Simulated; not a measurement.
**PbSe (Clausthalite): convergence and level of theory in optics**

Settings are changed, step by step, from a base run on PbSe (Clausthalite).

Main program and level: unnamed code; DFT, PBE, plane-wave PAW, default files, scalar-relativistic, independent-particle optical response without local fields.

## 1. Starting point

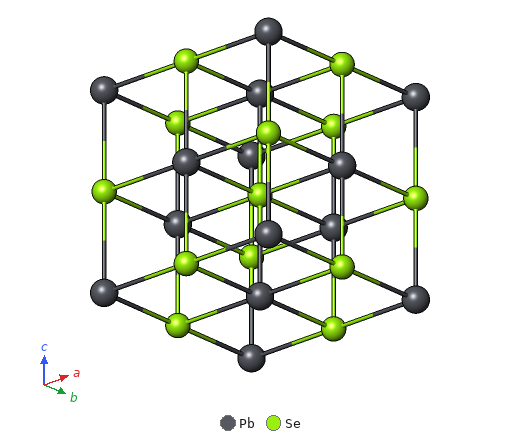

The starting structure, seen from a free direction (lead dark grey, selenium green). This picture shows the conventional cell, with its axes. Some periodic images of atoms are drawn too.

## 2. Spectrum

The spectrum is a sum over vertical transitions between filled and empty bands at the fixed density, so many empty bands are needed.

Input file input.yaml:

```yaml
crystal:
  lattice:
    - [0.0, 3.06065, 3.06065]
    - [3.06065, 0.0, 3.06065]
    - [3.06065, 3.06065, 0.0]
  atoms:
    - { symbol: Pb, position: [0.0, 0.0, 0.0] }
    - { symbol: Se, position: [0.5, 0.5, 0.5] }
kpoints:
  mp_grid: { grid: [6, 6, 6] }
scf:
  occupations: { method: gaussian, width: 0.02 }
hamiltonian:
  xc: pbe
  pseudopotentials: { kind: paw }
output:
  optics:
    e_range: [0, 22]
    de: 0.05
    sigma: 0.1
    nscf_kmesh: { grid: [10, 10, 10] }
    bands: { spectra_wanted_up_to: 22 }
```

The run is started by

```
$ dft run input.yaml --threads 4 --pin off --max-ram 8192MiB --backend cpu --events-out ev --progress --plain --runs-dir out
```

Numbers of over 12 decimals in the logs are rounded to 6 here.

Log:

```text
[...]
Crystal: 2 atoms, lattice volume = 57.342 Å³
Basis set: ecut = 420 eV, 1139 PW (Γ)
Bands: 19, of which v1, the nominal top of the filled ones, is band 15 counted from 1 (14 counted from 0)
[...]
Space group: Fm-3m (ITA 225), of the structure as read, at distance tolerance 3.9e-5 Å
k-points: 16 of 216
[...]
preconditioner: auto → none  [insulator: Δε(μ)=0.288 eV  Ē_g=15.328 eV  σ=0.020 eV  W_gap=1.00  n_scr=14 (ndim 8)  ℏωp=21.9 eV  f_vac=0.019  D(μ)=0.00/eV (n_scr^D=0)  ε∞_Penn≈3.0]
[...]
SCF 1 converged in 10 iterations: F = -17376.605996 eV  dr2 = 3.51e-14
[...]
SCF converged after 10 iterations
Free energy (F): -17376.605996 eV
[...]
Fermi energy:    9.175880 eV
[...]
(head of the table of spectra)
# eps_inf(xx yy zz) = 22.885159 22.885159 22.885159
# eps_inf_bands = all
# eps_inf_summed_bands(xx yy zz) = 22.837501 22.837501 22.837501
# eps_inf_completed(xx yy zz) = 22.885159 22.885159 22.885159
# k_sum = mesh_cells
# eps2_relative_error = 0.0029
# eps_inf_relative_error = 0.0037
# f_sum_n_eff(xx yy zz) = 20.841272 20.841272 20.841272 of n_electrons = 30.000000
# f_sum_n_eff_momentum_only(xx yy zz) = 13.433589 13.433589 13.433589
# n_bands = 49
# n_bands_set_by = photon_energy
# valid_up_to_ev = 33.242445
# evaluated_top_ev = 83.400000
# all_electron_strengths = true
# band_completion = completed
# lanczos_steps = 6
# wanted_up_to_ev = 22.000000
# change_inside_cells = 0.0003 (estimated)
```

The job ended after 9.6 s (4 threads of Arm Neoverse V1, shared host; peak memory 0.81 GiB).

This step gave:

- electronic dielectric constant ε∞, mean over x, y and z (by symmetry where fewer were run): 22.89
- absorption onset, first axis (α over 10⁴ cm⁻¹, or the direct gap if that lies higher): 0.5418 eV
- main peak of Im epsilon, first axis: 2.546 eV
- centre of weight of the strongest loss peak in the window: 14.91 eV
- photocurrent from vertical transitions in a film 500 nm thick on a perfect mirror (two passes), AM1.5G, no front reflection, all carriers collected: 64.36 mA/cm²
- least direct gap on the mesh: 0.2874 eV
- bands summed: 49
- spectra valid up to: 33.24 eV
- program's estimate of the k-sum error in Im epsilon: 0.29 %
- electrons in the f-sum: 20.84

The Im ε, any direction has structure finer than the step of the table below, so its rows give means over 2 eV, whole bins alone (the curve runs from 0 to 22 eV). Peaks (eV: height): 2.5: 52.8.

The Im ε, any direction by photon energy; means over each step:

| photon energy (eV) | Im ε, any direction |
| --- | --- |
| 2 | 25.6 |
| 4 | 9.94 |
| 6 | 2.87 |
| 8 | 3.23 |
| 10 | 2.02 |
| 12 | 1.16 |
| 14 | 0.507 |
| 16 | 0.325 |
| 18 | 0.494 |
| 20 | 0.504 |

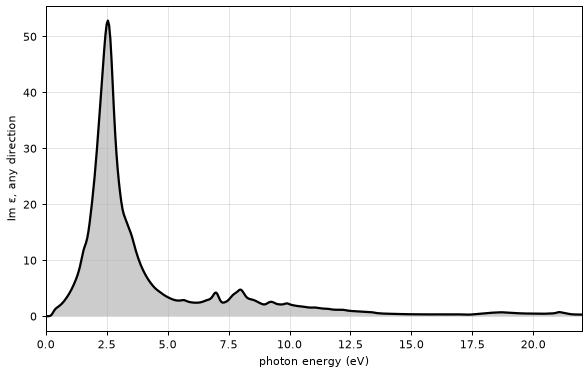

Im ε, any direction against photon energy.

## 3. Sum at the mesh points, 10×10×10

Without k·p interpolation the sum runs over the mesh points alone, as most programs do it; it is cheaper and noisier.

input.yaml, as its differences from that of step 2:

```diff
@@ -21,2 +21,3 @@
     nscf_kmesh: { grid: [10, 10, 10] }
+    kdotp_interpolation: "off"
     bands: { spectra_wanted_up_to: 22 }
```

Log:

```text
[...]
Crystal: 2 atoms, lattice volume = 57.342 Å³
Basis set: ecut = 420 eV, 1139 PW (Γ)
Bands: 19, of which v1, the nominal top of the filled ones, is band 15 counted from 1 (14 counted from 0)
[...]
k-points: 16 of 216
[...]
SCF 1 converged in 10 iterations: F = -17376.605996 eV  dr2 = 3.51e-14
[...]
SCF converged after 10 iterations
Free energy (F): -17376.605996 eV
[...]
Fermi energy:    9.175880 eV
[...]
(head of the table of spectra)
# eps_inf(xx yy zz) = 28.106644 28.106644 28.106644
# eps_inf_bands = all
# eps_inf_summed_bands(xx yy zz) = 28.058986 28.058986 28.058986
# eps_inf_completed(xx yy zz) = 28.106644 28.106644 28.106644
# k_sum = mesh_points (output.optics.kdotp_interpolation: off)
# eps_inf_relative_error = 0.2774
# f_sum_n_eff(xx yy zz) = 20.783073 20.783073 20.783073 of n_electrons = 30.000000
# f_sum_n_eff_momentum_only(xx yy zz) = 13.442531 13.442531 13.442531
# n_bands = 49
# n_bands_set_by = photon_energy
# valid_up_to_ev = 33.349588
# evaluated_top_ev = 82.950000
# all_electron_strengths = true
# band_completion = completed
# lanczos_steps = 6
# wanted_up_to_ev = 22.000000
```

It took 4.6 s on 4 threads; peak memory 0.42 GiB.

Numbers from this step:

```
electronic dielectric constant ε∞, mean over x, y and z (by symmetry where fewer were run) : 28.11
centre of weight of the strongest loss peak in the window                                  : 15.05 eV
spectra valid up to                                                                        : 33.35 eV
electrons in the f-sum                                                                     : 20.78
```

The sum runs over mesh points 0.18 Å⁻¹ apart with no interpolation, so peaks are partly noise of the mesh and static values carry its error.

The Im ε has structure finer than the step of the table below, so its rows give means over 2 eV, whole bins alone (the curve runs from 0 to 22 eV). Peaks (eV: height): base run 2.5: 52.8; sum at the mesh points, 10×10×10 0.3: 16.1, 2.0: 27.5, 2.4: 95.9, 3.2: 26.9.

The runs together. The Im ε by photon energy; means over each step:

| photon energy (eV) | base run | sum at the mesh points, 10×10×10 |
| --- | --- | --- |
| 2 | 25.6 | 24.6 |
| 4 | 9.94 | 10.8 |
| 6 | 2.87 | 2.98 |
| 8 | 3.23 | 3.23 |
| 10 | 2.02 | 2.03 |
| 12 | 1.16 | 1.16 |
| 14 | 0.507 | 0.489 |
| 16 | 0.325 | 0.326 |
| 18 | 0.494 | 0.494 |
| 20 | 0.504 | 0.510 |

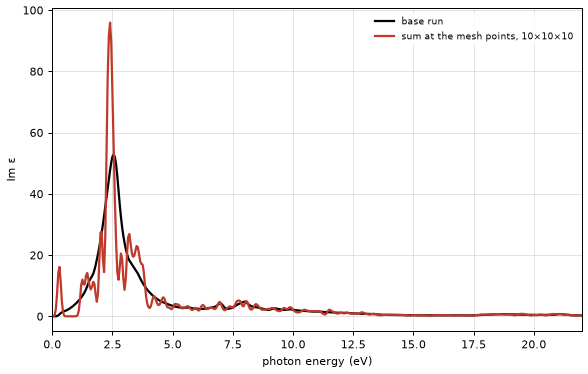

Im ε, plotted against photon energy.

ε∞ goes from 22.9 to 28.1, the least direct gap stays at 0.287 eV and the centre of weight of the strongest loss peak goes from 14.9 to 15.1 eV, in 48 % of the base run's time.

## 4. Norm-conserving files

Against step 2, at the same geometry, the potentials and the cutoff change.

Another family of potentials for the same physics.

This step: DFT, PBE, plane waves, norm-conserving files, scalar-relativistic, independent-particle optical response without local fields.

input.yaml, as its differences from that of step 3:

```diff
@@ -14,3 +14,3 @@
   xc: pbe
-  pseudopotentials: { kind: paw }
+  pseudopotentials: { kind: nc }
 output:
@@ -21,3 +21,2 @@
     nscf_kmesh: { grid: [10, 10, 10] }
-    kdotp_interpolation: "off"
     bands: { spectra_wanted_up_to: 22 }
```

The cutoff isn't typed and follows the default for these files.

Log:

```text
[...]
Crystal: 2 atoms, lattice volume = 57.342 Å³
Basis set: ecut = 1170.089609 eV, 5161 PW (Γ)
Bands: 19, of which v1, the nominal top of the filled ones, is band 15 counted from 1 (14 counted from 0)
[...]
k-points: 16 of 216
[...]
SCF 1 converged in 7 iterations: F = -5554.816121 eV  dr2 = 6.88e-9
[...]
SCF converged after 7 iterations
Free energy (F): -5554.816121 eV
[...]
Fermi energy:    9.639544 eV
[...]
(head of the table of spectra)
# eps_inf(xx yy zz) = 22.743767 22.743767 22.743767
# eps_inf_bands = all
# eps_inf_summed_bands(xx yy zz) = 22.679348 22.679348 22.679348
# eps_inf_completed(xx yy zz) = 22.743767 22.743767 22.743767
# k_sum = mesh_cells
# eps2_relative_error = 0.0030
# eps_inf_relative_error = 0.0037
# f_sum_n_eff(xx yy zz) = 22.266472 22.266472 22.266472 of n_electrons = 30.000000
# f_sum_n_eff_momentum_only(xx yy zz) = 19.783668 19.783668 19.783668
# n_bands = 50
# n_bands_set_by = photon_energy
# valid_up_to_ev = 33.956815
# evaluated_top_ev = 85.000000
# band_completion = completed
# lanczos_steps = 12
# wanted_up_to_ev = 22.000000
# change_inside_cells = 0.0003 (estimated)
```

It took 22 s on 4 threads; peak memory 1.1 GiB; 85 s of CPU time.

Numbers from this step:

- electronic dielectric constant ε∞, mean over x, y and z (by symmetry where fewer were run): 22.74
- absorption onset, first axis (α over 10⁴ cm⁻¹, or the direct gap if that lies higher): 0.5450 eV
- main peak of Im epsilon, first axis: 2.552 eV
- centre of weight of the strongest loss peak in the window: 14.77 eV
- photocurrent from vertical transitions in a film 500 nm thick on a perfect mirror (two passes), AM1.5G, no front reflection, all carriers collected: 64.28 mA/cm²
- least direct gap on the mesh: 0.2917 eV
- bands summed: 50
- spectra valid up to: 33.96 eV
- program's estimate of the k-sum error in Im epsilon: 0.3 %
- electrons in the f-sum: 22.27

The Im ε has structure finer than the step of the table below, so its rows give means over 2 eV, whole bins alone (the curve runs from 0 to 22 eV). Peaks (eV: height): base run 2.5: 52.8; norm-conserving files 2.5: 52.6.

The runs together. Table of Im ε by photon energy; means over each step:

| photon energy (eV) | base run | norm-conserving files |
| --- | --- | --- |
| 2 | 25.6 | 25.4 |
| 4 | 9.94 | 9.95 |
| 6 | 2.87 | 2.86 |
| 8 | 3.23 | 3.19 |
| 10 | 2.02 | 1.99 |
| 12 | 1.16 | 1.14 |
| 14 | 0.507 | 0.492 |
| 16 | 0.325 | 0.313 |
| 18 | 0.494 | 0.487 |
| 20 | 0.504 | 0.508 |

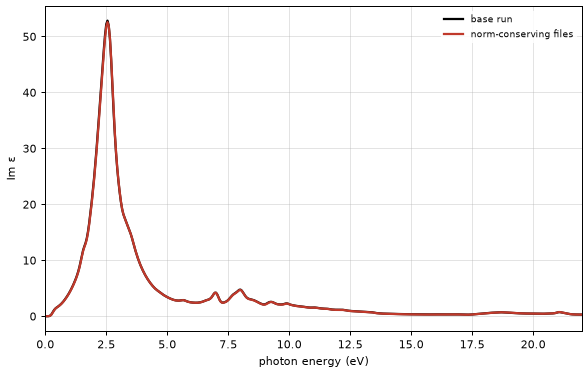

Im ε against photon energy.

ε∞ goes from 22.9 to 22.7, the least direct gap goes from 0.287 to 0.292 eV, the onset goes from 0.542 to 0.545 eV and the main peak stays at 2.55 eV, at 2.3 times the base run's time.

## 5. The ladder

Times are for 4 threads of Arm Neoverse V1, shared host. Results by setting:

| no. | run | electronic dielectric constant ε∞, mean over x, y and z (by symmetry where fewer were run) | centre of weight of the strongest loss peak in the window (eV) | least direct gap on the mesh (eV) | time | memory (GiB) |
| --- | --- | --- | --- | --- | --- | --- |
| 1 | spectrum | 22.89 | 14.91 | 0.2874 | 9.6 s | 0.81 |
| 2 | sum at the mesh points, 10×10×10 (k not converged) | 28.11 | 15.05 | 0.2874 | 4.6 s | 0.42 |
| 3 | norm-conserving files | 22.74 | 14.77 | 0.2917 | 22 s | 1.1 |

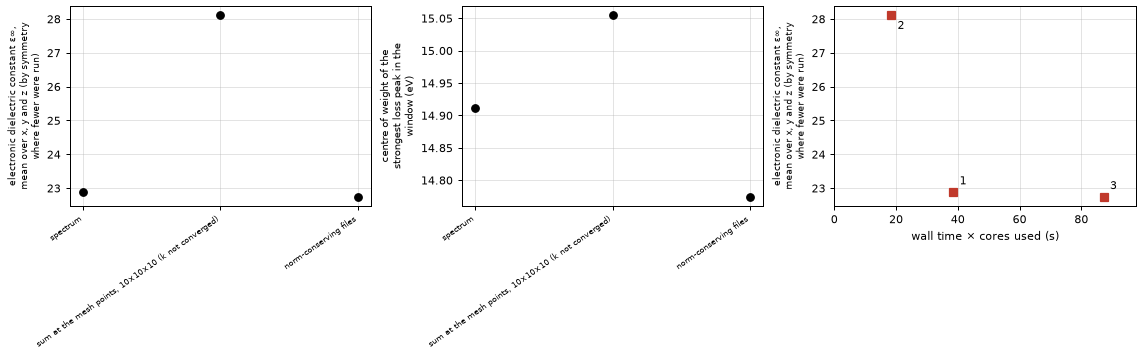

The series as plots; the last panel sets the first result against cost, with the runs numbered as in the table.

## 6. Results

* electronic dielectric constant ε∞, mean over x, y and z (by symmetry where fewer were run) (independent particles): 22.9
* absorption onset, first axis (α over 10⁴ cm⁻¹, or the direct gap if that lies higher): 0.542 eV
* main peak of Im epsilon, first axis: 2.55 eV
* centre of weight of the strongest loss peak in the window, first axis: 14.9 eV
* photocurrent from vertical transitions in a film 500 nm thick on a perfect mirror (two passes), AM1.5G, no front reflection, all carriers collected: 64.4 mA/cm²

**Reading.** ε∞ moves most in “sum at the mesh points, 10×10×10” (+23 %). It changes by under 1 % in “norm-conserving files”. The absorption coefficient passes 10⁴ cm⁻¹ at 0.54 eV, in the infrared, so it absorbs across the visible. Across the runs of step 5 the electronic dielectric constant ε∞, mean over x, y and z (by symmetry where fewer were run) runs from 22.7 (norm-conserving files) to 28.1 (sum at the mesh points, 10×10×10 (k not converged)), while the wall time spans a factor of 4.7. Excitons and phonon-assisted transitions are missing, and so are local fields; PBE gaps are as a rule too small, which pulls the onset down and ε∞ up, while the missing spin-orbit coupling works the other way with such heavy atoms. In the base run ε includes the program's bounded estimate of what the bands above those summed add. Spin-orbit coupling is left out although heavy atoms are present.

[Logs are printed without paths, hosts, clocks, repeated set-up lines and the standing remarks that a program may print on its own settings, such as how far it seeks lower states.]

[Hosts, paths, dates, database ids (printed as entryN), source tags and the programs' standing remarks are cut or masked in the printed files.]
